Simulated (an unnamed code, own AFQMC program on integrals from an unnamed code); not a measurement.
# CuB (singlet): AFQMC on the coupled-cluster ladder at distance Cu1–B2 = 2.139 Å, def2-SVP

How near does AFQMC come to the top of the ladder for CuB (singlet)?

Method: def2-SVP, frozen cores; program: unnamed code, Gaussian basis, and an in-house AFQMC program on its integrals; all values are calculated.

To be run: PBE (unrestricted); r2SCAN (unrestricted); PBE0 (unrestricted); B3LYP (unrestricted); wB97M-V (unrestricted); B2PLYP (unrestricted); CCSD(T) on RHF; CCSDT(Q) on RHF; Phaseless AFQMC, CISD trial on RHF; Phaseless AFQMC, CISD trial on RHF; Phaseless AFQMC, CID trial on RHF; UHF; CCSD(T) on UHF; CCSDT(Q) on UHF; Phaseless AFQMC, CISD trial on UHF; Phaseless AFQMC, single-determinant trial on UHF; Free-projection AFQMC, CISD trial on UHF.

7 further runs of the same task are left out: 7 that didn't finish. Runs told in other sessions of the task aren't counted.

## 1. The system

The geometry derives from a PBE0/def2-TZVP stationary point (not a proven minimum). One bond is set to the value named and the two fragments are kept rigid.

2 atoms, charge 0, spin multiplicity 1.

Atoms are counted from 1 here; the program's logs count them from 0.

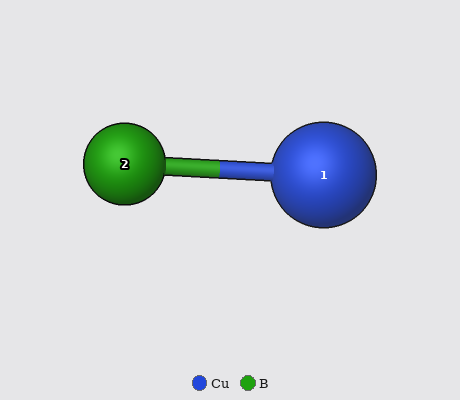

The geometry (copper blue, boron green); atoms are numbered from 1 in the order of the file.

Geometry (Å):

```xyz
2
charge 0, multiplicity 1
Cu    0.0000    0.0000    0.0000
B     0.0000    0.0000    2.1390
```

## 2. PBE (unrestricted)

File in.yaml:

```yaml
crystal:
  periodic: [false, false, false]
  atoms:
    - {symbol: Cu, position_ang: [0.000000, 0.000000, 0.000000]}
    - {symbol: B, position_ang: [0.000000, 0.000000, 2.139000]}
basis:
  gaussian: {orbitals: def2-SVP}
magnetization: {spin_polarized: true, initial_magnetization: 0}
hamiltonian: {xc: {name: PBE}}
output: {orbitals: {seedname: orbitals}}
```

The run is started by

```console
$ dft run in.yaml --threads 1 --pin off --events-out ev --progress --plain --max-ram 1382MiB
```

The log of the run, cut to the lines that bear on the results:

```text
Functional definition: PBE
  name "PBE"
  cite "Perdew, Burke & Ernzerhof, Phys. Rev. Lett. 77, 3865 (1996) doi:10.1103/PhysRevLett.77.3865"
  parent pbe
[...]
538 factors; their error is unknown
[...]
mean field -45297.78801746 eV, -1664.6630056981 hartree, gradient 3.8e-6 eV, S^2 0.000000; 9 other end points of the search recorded, 0 dependent functions left out
reference -45297.78805410 eV, -1664.6630070446 hartree; 17, 17 occupied and 28, 28 virtual orbitals, 538 factors
Total energy: -45297.78805410 eV, -1664.6630070446 hartree
```

It took 6 s on 1 thread of Intel Xeon Platinum 8488C (Sapphire Rapids), shared host.

From the report: ⟨S²⟩ of the determinant 0.000 (pure singlet: 0.00).

## 3. r2SCAN (unrestricted)

Edit in.yaml of step 2 so:

```diff
@@ -8,3 +8,2 @@
 magnetization: {spin_polarized: true, initial_magnetization: 0}
-hamiltonian: {xc: {name: PBE}}
-output: {orbitals: {seedname: orbitals}}
+hamiltonian: {xc: {name: r2SCAN}}
```

Same command.

The log of the run, cut to the lines that bear on the results:

```text
Functional definition: r2SCAN
  name "r2SCAN"
  cite "Furness, Kaplan, Ning, Perdew & Sun, J. Phys. Chem. Lett. 11, 8208 (2020) doi:10.1021/acs.jpclett.0c02405"
  cite "Furness, Kaplan, Ning, Perdew & Sun, J. Phys. Chem. Lett. 11, 9248 (2020) doi:10.1021/acs.jpclett.0c03077"
  parent r2scan
[...]
538 factors; their error is unknown
[...]
mean field -45304.52943850 eV, -1664.9107483518 hartree, gradient 2.8e-5 eV, S^2 0.384780; 9 other end points of the search recorded, 0 dependent functions left out
reference -45304.52945527 eV, -1664.9107489683 hartree; 17, 17 occupied and 28, 28 virtual orbitals, 538 factors
Total energy: -45304.52945527 eV, -1664.9107489683 hartree
```

Run time: 11 s. Hardware: 1 thread of Intel Xeon Platinum 8488C (Sapphire Rapids), shared host.

From the report: ⟨S²⟩ of the determinant 0.385 (pure singlet: 0.00).

## 4. PBE0 (unrestricted)

Edit in.yaml of step 3 so:

```diff
@@ -8,2 +8,3 @@
 magnetization: {spin_polarized: true, initial_magnetization: 0}
-hamiltonian: {xc: {name: r2SCAN}}
+hamiltonian: {xc: {name: PBE0}}
+output: {orbitals: {seedname: orbitals}}
```

Launched as before.

The log of the run, cut to the lines that bear on the results:

```text
Functional definition: PBE0
  name "PBE0"
  cite "Adamo & Barone, J. Chem. Phys. 110, 6158 (1999) doi:10.1063/1.478522"
  cite "Perdew, Burke & Ernzerhof, Phys. Rev. Lett. 77, 3865 (1996) doi:10.1103/PhysRevLett.77.3865"
  parent pbe
[...]
492 factors; integrals over basis functions are off by at most 9.2e-4 eV
[...]
mean field -45297.67760488 eV, -1664.6589481107 hartree, gradient 2.0e-5 eV, S^2 0.324882; 8 other end points of the search recorded, 0 dependent functions left out
reference -45297.67763240 eV, -1664.6589491221 hartree; 17, 17 occupied and 28, 28 virtual orbitals, 492 factors
Total energy: -45297.67763240 eV, -1664.6589491221 hartree
```

Wall time 3.3 s (1 thread of Intel Xeon Platinum 8488C (Sapphire Rapids), shared host).

From the report: ⟨S²⟩ of the determinant 0.325 (pure singlet: 0.00).

## 5. B3LYP (unrestricted)

Edit in.yaml of step 4 so:

```diff
@@ -8,3 +8,2 @@
 magnetization: {spin_polarized: true, initial_magnetization: 0}
-hamiltonian: {xc: {name: PBE0}}
-output: {orbitals: {seedname: orbitals}}
+hamiltonian: {xc: {name: B3LYP}}
```

The command is unchanged.

The log of the run, cut to the lines that bear on the results:

```text
Functional definition: B3LYP
  name "B3LYP"
  cite "Stephens, Devlin, Chabalowski & Frisch, J. Phys. Chem. 98, 11623 (1994) doi:10.1021/j100096a001"
  cite "Becke, Phys. Rev. A 38, 3098 (1988) doi:10.1103/PhysRevA.38.3098"
  cite "Lee, Yang & Parr, Phys. Rev. B 37, 785 (1988) doi:10.1103/PhysRevB.37.785"
  cite "Vosko, Wilk & Nusair, Can. J. Phys. 58, 1200 (1980) doi:10.1139/p80-159"
[...]
492 factors; integrals over basis functions are off by at most 9.2e-4 eV
[...]
mean field -45306.93053432 eV, -1664.9989869957 hartree, gradient 1.1e-5 eV, S^2 0.104699; 6 other end points of the search recorded, 0 dependent functions left out
reference -45306.93072655 eV, -1664.9989940602 hartree; 17, 17 occupied and 28, 28 virtual orbitals, 492 factors
Total energy: -45306.93072655 eV, -1664.9989940602 hartree
```

It took 3.6 s on 1 thread of Intel Xeon Platinum 8488C (Sapphire Rapids), shared host.

From the report: ⟨S²⟩ of the determinant 0.105 (pure singlet: 0.00).

## 6. wB97M-V (unrestricted)

Edit in.yaml of step 5 so:

```diff
@@ -8,2 +8,3 @@
 magnetization: {spin_polarized: true, initial_magnetization: 0}
-hamiltonian: {xc: {name: B3LYP}}
+hamiltonian: {xc: {name: wB97M-V}}
+output: {orbitals: {seedname: orbitals}}
```

Same command.

The log of the run, cut to the lines that bear on the results:

```text
Functional definition: wB97M-V
  name "wB97M-V"
  cite "Mardirossian & Head-Gordon, J. Chem. Phys. 144, 214110 (2016) doi:10.1063/1.4952647"
  cite "Becke, J. Chem. Phys. 107, 8554 (1997) doi:10.1063/1.475007"
  cite "Vydrov & Van Voorhis, J. Chem. Phys. 133, 244103 (2010) doi:10.1063/1.3521275"
  # Of w^i u^j: cxij and so on, Table III.
[...]
  gx(w, u) = 1 - cx + cx01*u + cx10*w
[...]
492 factors; integrals over basis functions are off by at most 9.2e-4 eV
98 factors; integrals over basis functions are off by at most 1.2e-4 eV
[...]
mean field -45302.58881628 eV, -1664.8394318006 hartree, gradient 2.7e-5 eV, S^2 0.000000; 2 other end points of the search recorded, 0 dependent functions left out
reference -45302.58886060 eV, -1664.8394334295 hartree; 17, 17 occupied and 28, 28 virtual orbitals, 492 factors
Total energy: -45302.58886060 eV, -1664.8394334295 hartree
```

Wall time 6.5 s (1 thread of Intel Xeon Platinum 8488C (Sapphire Rapids), shared host).

From the report: ⟨S²⟩ of the determinant 0.000 (pure singlet: 0.00).

## 7. B2PLYP (unrestricted)

Edit in.yaml of step 6 so:

```diff
@@ -8,3 +8,3 @@
 magnetization: {spin_polarized: true, initial_magnetization: 0}
-hamiltonian: {xc: {name: wB97M-V}}
-output: {orbitals: {seedname: orbitals}}
+hamiltonian: {xc: {name: B2PLYP}}
+correlation: {electrons: outside_noble_gas}
```

Same command.

The log of the run, cut to the lines that bear on the results:

```text
Functional definition: B2PLYP
  name "B2PLYP"
  cite "Grimme, J. Chem. Phys. 124, 034108 (2006) doi:10.1063/1.2148954"
  cite "Becke, Phys. Rev. A 38, 3098 (1988) doi:10.1103/PhysRevA.38.3098"
  cite "Lee, Yang & Parr, Phys. Rev. B 37, 785 (1988) doi:10.1103/PhysRevB.37.785"
[...]
492 factors; integrals over basis functions are off by at most 9.2e-4 eV
[...]
mean field -45292.02735656 eV, -1664.4513053149 hartree, gradient 4.8e-6 eV, S^2 0.485220; 9 other end points of the search recorded, 0 dependent functions left out
10 core orbitals not correlated: weight in the atoms' cores, before any rotation towards them, 1.000 or more for the frozen orbitals, at most 0.000 for the correlated occupied ones
reference -45292.02747647 eV, -1664.4513097213 hartree; 7, 7 occupied and 28, 28 virtual orbitals, 492 factors
second order -12.41544598 eV of doubles, -0.00000000 eV of singles
Total energy: -45295.37964688 eV, -1664.5744997118 hartree
```

Run time: 6 s. Hardware: 1 thread of Intel Xeon Platinum 8488C (Sapphire Rapids), shared host.

From the report: ⟨S²⟩ of the determinant 0.485 (pure singlet: 0.00).

## 8. CCSD(T) on RHF

File in.yaml:

```yaml
crystal:
  periodic: [false, false, false]
  atoms:
    - {symbol: Cu, position_ang: [0.000000, 0.000000, 0.000000]}
    - {symbol: B, position_ang: [0.000000, 0.000000, 2.139000]}
basis:
  gaussian: {orbitals: def2-SVP}
magnetization: {spin_polarized: false}
correlation: {method: ccsd_t, electrons: outside_noble_gas, hamiltonian_folder: ham}
```

The command is unchanged.

The log of the run, cut to the lines that bear on the results:

```text
Functional definition: HF
  name "HF"
  cite "Fock, Z. Phys. 61, 126 (1930) doi:10.1007/BF01340294"
  parent pbe
[...]
492 factors; integrals over basis functions are off by at most 9.2e-4 eV
[...]
mean field -45257.89076457 eV, -1663.1968086977 hartree, gradient 1.0e-6 eV, S^2 0.000000; 4 other end points of the search recorded, 0 dependent functions left out; unrestricted orbitals would lower it
[...]
reference -45257.89076457 eV, -1663.1968086977 hartree; 7, 7 occupied and 28, 28 virtual orbitals, 492 factors
second order -10.04217228 eV of doubles, -0.00000000 eV of singles
cycle   1  -9.77456950 eV  change   -4.2e-3 eV  update   8.5e-3
[...]
cycle  11  -9.78222220 eV  change   -1.6e-5 eV  update   1.1e-5
perturbative correction -0.59195071 eV, -0.0217537875 hartree
Total energy: -45268.26493748 eV, -1663.5780525204 hartree
```

It took 1.5 s on 1 thread of Intel Xeon Platinum 8488C (Sapphire Rapids), shared host.

From the report: correlation -10.3742 eV; T1 0.049; largest double amplitude 0.13.

This run also writes the integrals to the folder ham.

## 9. CCSDT(Q) on RHF

Edit in.yaml of step 8 so:

```diff
@@ -8,2 +8,2 @@
 magnetization: {spin_polarized: false}
-correlation: {method: ccsd_t, electrons: outside_noble_gas, hamiltonian_folder: ham}
+correlation: {method: ccsdt_q, electrons: outside_noble_gas}
```

Launched as before.

The log of the run, cut to the lines that bear on the results:

```text
Functional definition: HF
  name "HF"
  cite "Fock, Z. Phys. 61, 126 (1930) doi:10.1007/BF01340294"
  parent pbe
[...]
815 factors; integrals over basis functions are off by at most 1.8e-7 eV
[...]
mean field -45257.89083701 eV, -1663.1968113600 hartree, gradient 1.8e-6 eV, S^2 0.000000; 4 other end points of the search recorded, 0 dependent functions left out; unrestricted orbitals would lower it
[...]
reference -45257.89083701 eV, -1663.1968113600 hartree; 7, 7 occupied and 28, 28 virtual orbitals, 815 factors
second order -10.04222115 eV of doubles, -0.00000000 eV of singles
cycle   1  -8.84815376 eV  change     1.2e0 eV  update   1.9e-1
[...]
cycle  28  -10.41878831 eV  change    1.3e-6 eV  update   1.0e-6
perturbative correction 0.02759638 eV, 0.0010141483 hartree
Total energy: -45268.28202894 eV, -1663.5786806201 hartree
```

Run time: 7.5 s. Hardware: 1 thread of Intel Xeon Platinum 8488C (Sapphire Rapids), shared host.

From the report: correlation -10.3912 eV; T1 0.061; largest double amplitude 0.15.

## 10. Phaseless AFQMC, CISD trial on RHF

It reads the integrals that the CCSD(T) run on this determinant wrote.

The run is started by

```console
$ afqmc ham --method phaseless --trial cisd --walkers 60 --populations 1 --least-time 40 --time-step 0.005 --steps-per-block 50 --equilibration-blocks 40 --max-blocks 300 --target-error 0.00045 --factor-cut 1e-05 --seed 2586 --release-times 0.24,0.6,1.2,1.8,2.6 --release-step 0.04 --release-every 4 --taylor-order 6
```

The log of the run:

```text
orbitals 35  electrons 7 7  factors 291 of 492
reference energy -1663.19680870 Eh
CCSD correlation -0.35948935 Eh in 18 cycles, weight of the determinant in the CISD state 0.7931
energy of the start -1663.556298 Eh
 block  time / (1/Eh)  mean weight  energy / Eh
     1     0.250  0.9959  -1663.561320
     2     0.500  1.0004  -1663.568730
     3     0.750  0.9972  -1663.578086
     4     1.000  1.0000  -1663.571867
     5     1.250  0.9962  -1663.565806
     6     1.500  0.9968  -1663.563826
     7     1.750  1.0024  -1663.562400
     8     2.000  0.9989  -1663.590582
     9     2.250  0.9991  -1663.581054
    10     2.500  1.0014  -1663.581272
    17     4.250  0.9998  -1663.567232
    25     6.250  0.9971  -1663.578903
    33     8.250  1.0037  -1663.561951
    41    10.250  1.0001  -1663.592999
    49    12.250  0.9996  -1663.564080
    57    14.250  0.9974  -1663.561480
    65    16.250  1.0029  -1663.595140
    73    18.250  1.0028  -1663.575977
    81    20.250  1.0007  -1663.567613
    89    22.250  0.9964  -1663.578091
    97    24.250  1.0008  -1663.588610
   105    26.250  0.9971  -1663.587116
   113    28.250  0.9991  -1663.561677
   121    30.250  0.9990  -1663.599388
   129    32.250  1.0027  -1663.600697
   137    34.250  0.9944  -1663.558759
   145    36.250  1.0013  -1663.557636
   153    38.250  0.9999  -1663.591539
   161    40.250  0.9975  -1663.603769
   169    42.250  0.9981  -1663.546431
   177    44.250  1.0067  -1663.636671
   185    46.250  1.0005  -1663.613696
   193    48.250  1.0005  -1663.583498
   201    50.250  1.0015  -1663.575537
   209    52.250  0.9981  -1663.570977
   217    54.250  1.0024  -1663.567022
   225    56.250  0.9989  -1663.563851
   233    58.250  0.9997  -1663.585757
   241    60.250  0.9981  -1663.558989
   249    62.250  0.9962  -1663.556189
   257    64.250  0.9990  -1663.560680
   265    66.250  1.0035  -1663.580399
   273    68.250  0.9997  -1663.588459
   281    70.250  1.0030  -1663.597450
   289    72.250  0.9983  -1663.576531
   297    74.250  1.0024  -1663.569899
   305    76.250  0.9989  -1663.614430
   313    78.250  0.9997  -1663.563095
   321    80.250  1.0015  -1663.570983
   329    82.250  1.0023  -1663.560824
   337    84.250  0.9989  -1663.542048
blocks merged  error / Eh  count
     1  0.001215  300
     2  0.001393  150
     4  0.001533  75
     8  0.001666  37
    16  0.001775  18
    32  0.002290  9
released: time / (1/Eh)  energy / Eh  error  mean overlap
  0.24  -1663.574674  0.002669  0.9945
  0.60  -1663.575912  0.003929  1.0072
  1.20  -1663.569866  0.006644  1.0260
  1.80  -1663.588190  0.018255  1.0002
  2.60  -1663.542681  0.080696  1.0576
energy -1663.578898 +/- 0.001775 Eh
```

Energy -45268.2880 ± 0.0483 eV. The run doesn't count as converged. Caveats: constraint bias not in the error; error above the target. The error still grows with block length (0.0453 to 0.0623 eV), so the bar may be too small.

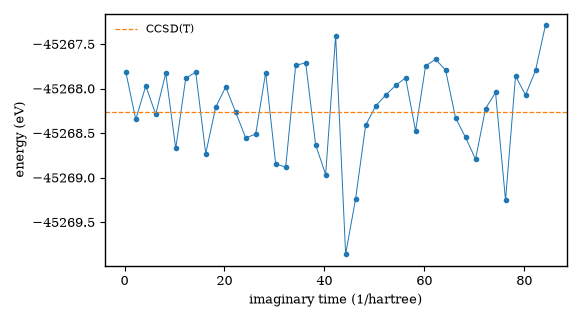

Block energies along the walk.

## 11. Phaseless AFQMC, CISD trial on RHF (settings varied)

It reads the integrals that the CCSD(T) run on this determinant wrote.

The run is started by

```console
$ afqmc ham --method phaseless --trial cisd --walkers 40 --populations 1 --least-time 40 --time-step 0.005 --steps-per-block 5 --equilibration-blocks 400 --max-blocks 800 --target-error 0.0009 --factor-cut 1e-05 --seed 2836 --taylor-order 6
```

The log of the run:

```text
orbitals 35  electrons 7 7  factors 291 of 492
reference energy -1663.19680870 Eh
CCSD correlation -0.35948935 Eh in 18 cycles, weight of the determinant in the CISD state 0.7931
energy of the start -1663.556298 Eh
 block  time / (1/Eh)  mean weight  energy / Eh
     1     0.025  1.0010  -1663.554449
     2     0.050  1.0002  -1663.553470
     3     0.075  1.0039  -1663.553015
     4     0.100  0.9936  -1663.552854
     5     0.125  0.9999  -1663.553430
     6     0.150  1.0028  -1663.552236
     7     0.175  0.9998  -1663.553665
     8     0.200  1.0008  -1663.554758
     9     0.225  1.0011  -1663.557595
    10     0.250  0.9982  -1663.558208
    31     0.775  1.0010  -1663.561346
    61     1.525  1.0026  -1663.567913
    91     2.275  0.9999  -1663.569234
   121     3.025  1.0021  -1663.568186
   151     3.775  0.9986  -1663.567805
   181     4.525  1.0012  -1663.562472
   211     5.275  0.9996  -1663.612122
   241     6.025  1.0042  -1663.599355
   271     6.775  0.9968  -1663.568117
   301     7.525  1.0042  -1663.555627
   331     8.275  0.9985  -1663.585029
   361     9.025  1.0019  -1663.578364
   391     9.775  0.9982  -1663.554883
   421    10.525  1.0023  -1663.625408
   451    11.275  0.9937  -1663.559094
   481    12.025  1.0024  -1663.685169
   511    12.775  0.9974  -1663.635963
   541    13.525  1.0012  -1663.583810
   571    14.275  0.9930  -1663.570560
   601    15.025  0.9979  -1663.590737
   631    15.775  0.9939  -1663.598138
   661    16.525  1.0020  -1663.591724
   691    17.275  1.0004  -1663.572657
   721    18.025  0.9994  -1663.579703
   751    18.775  1.0018  -1663.592840
   781    19.525  0.9982  -1663.588079
   811    20.275  1.0023  -1663.552924
   841    21.025  0.9893  -1663.364594
   871    21.775  1.0021  -1663.566968
   901    22.525  1.0029  -1663.610002
   931    23.275  1.0029  -1663.705012
   961    24.025  0.9959  -1663.580481
   991    24.775  0.9975  -1663.609777
  1021    25.525  0.9963  -1663.533625
  1051    26.275  1.0030  -1663.524245
  1081    27.025  0.9840  -1663.536093
  1111    27.775  1.0049  -1663.583054
  1141    28.525  1.0043  -1663.579278
  1171    29.275  1.0015  -1663.546224
blocks merged  error / Eh  count
     1  0.001095  800
     2  0.001496  400
     4  0.002038  200
     8  0.002716  100
    16  0.003446  50
    32  0.004421  25
    64  0.005281  12
energy -1663.582947 +/- 0.004421 Eh
```

Energy -45268.3981 ± 0.1203 eV. The run doesn't count as converged. Caveats: constraint bias not in the error; error not settled; error above the target.

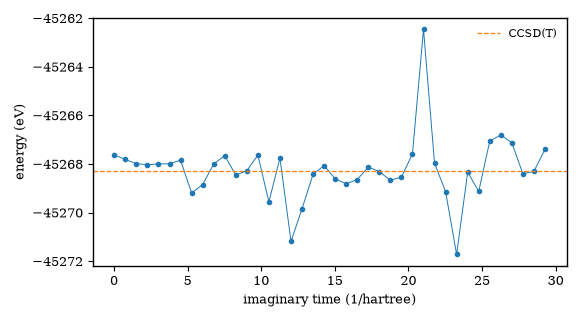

Block energies along the walk.

## 12. Phaseless AFQMC, CID trial on RHF (settings varied)

It reads the integrals that the CCSD(T) run on this determinant wrote.

The run is started by

```console
$ afqmc ham --method phaseless --trial cid --walkers 160 --populations 1 --least-time 40 --time-step 0.04 --steps-per-block 25 --equilibration-blocks 6 --max-blocks 60 --target-error 0.0009 --factor-cut 1e-05 --seed 5714 --release-times 0.3,0.6,0.9,1.2 --release-step 0.05 --release-every 1 --taylor-order 6
```

The log of the run:

```text
orbitals 35  electrons 7 7  factors 291 of 492
reference energy -1663.19680870 Eh
CCSD correlation -0.35948935 Eh in 18 cycles, weight of the determinant in the CISD state 0.7931
energy of the start -1663.558710 Eh
 block  time / (1/Eh)  mean weight  energy / Eh
     1     1.000  1.0046  -1663.571231
     2     2.000  1.0114  -1663.568544
     3     3.000  0.9965  -1663.563326
     4     4.000  0.9872  -1663.563800
     5     5.000  0.9858  -1663.570341
     6     6.000  1.0080  -1663.570058
     7     7.000  0.9828  -1663.572015
     8     8.000  0.9871  -1663.559378
     9     9.000  0.9948  -1663.568083
    10    10.000  1.0115  -1663.586291
    11    11.000  0.9848  -1663.595643
    12    12.000  1.0244  -1663.587122
    13    13.000  0.9716  -1663.579705
    14    14.000  1.0104  -1663.567704
    15    15.000  0.9981  -1663.585448
    16    16.000  0.9910  -1663.587507
    17    17.000  0.9751  -1663.583527
    18    18.000  1.0014  -1663.558413
    19    19.000  0.9918  -1663.613488
    20    20.000  0.9916  -1663.586605
    21    21.000  1.0060  -1663.546273
    22    22.000  0.9922  -1663.596084
    23    23.000  1.0174  -1663.580991
    24    24.000  0.9976  -1663.592717
    25    25.000  0.9645  -1663.567722
    26    26.000  0.9876  -1663.576798
    27    27.000  1.0062  -1663.601402
    28    28.000  0.9979  -1663.573434
    29    29.000  0.9911  -1663.600144
    30    30.000  1.0148  -1663.576787
    31    31.000  0.9736  -1663.574001
    32    32.000  0.9929  -1663.588631
    33    33.000  1.0241  -1663.534894
    34    34.000  1.0069  -1663.603217
    35    35.000  1.0071  -1663.612684
    36    36.000  0.9911  -1663.583648
    37    37.000  0.9918  -1663.577872
    38    38.000  0.9986  -1663.577074
    39    39.000  1.0081  -1663.567780
    40    40.000  0.9792  -1663.585120
    41    41.000  1.0069  -1663.631587
    42    42.000  1.0261  -1663.608064
    43    43.000  0.9903  -1663.585160
    44    44.000  1.0020  -1663.601777
    45    45.000  0.9941  -1663.603084
    46    46.000  0.9783  -1663.576756
    47    47.000  1.0274  -1663.591203
    48    48.000  0.9923  -1663.599001
    49    49.000  1.0238  -1663.598373
    50    50.000  1.0163  -1663.557868
    51    51.000  0.9933  -1663.597308
    52    52.000  0.9898  -1663.587151
    53    53.000  0.9993  -1663.600561
    54    54.000  1.0025  -1663.611047
    55    55.000  0.9903  -1663.621342
    56    56.000  0.9852  -1663.631179
    57    57.000  1.0055  -1663.551908
    58    58.000  0.9994  -1663.551213
    59    59.000  0.9999  -1663.599996
    60    60.000  0.9926  -1663.584377
    61    61.000  1.0038  -1663.582063
    62    62.000  1.0040  -1663.579692
    63    63.000  0.9945  -1663.634815
    64    64.000  0.9962  -1663.565944
    65    65.000  0.9994  -1663.577557
    66    66.000  0.9978  -1663.587911
blocks merged  error / Eh  count
     1  0.002630  60
     2  0.002843  30
     4  0.001996  15
released: time / (1/Eh)  energy / Eh  error  mean overlap
  0.30  -1663.586756  0.004896  1.0018
  0.60  -1663.596612  0.007252  0.9970
  0.90  -1663.591803  0.010073  0.9861
  1.20  -1663.605221  0.020673  0.9944
energy -1663.586075 +/- 0.002843 Eh
```

Energy -45268.4832 ± 0.0774 eV. The run doesn't count as converged. Caveats: constraint bias not in the error; error not settled; error above the target.

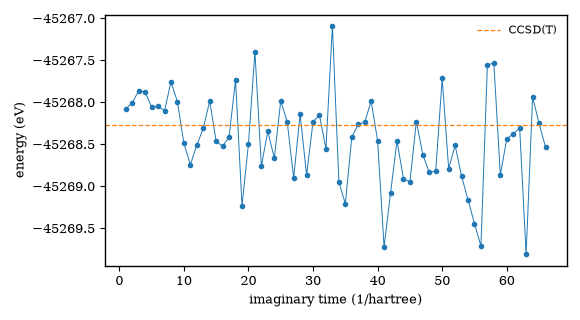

Block energies along the walk.

(Part 1 of 3 ends here.)
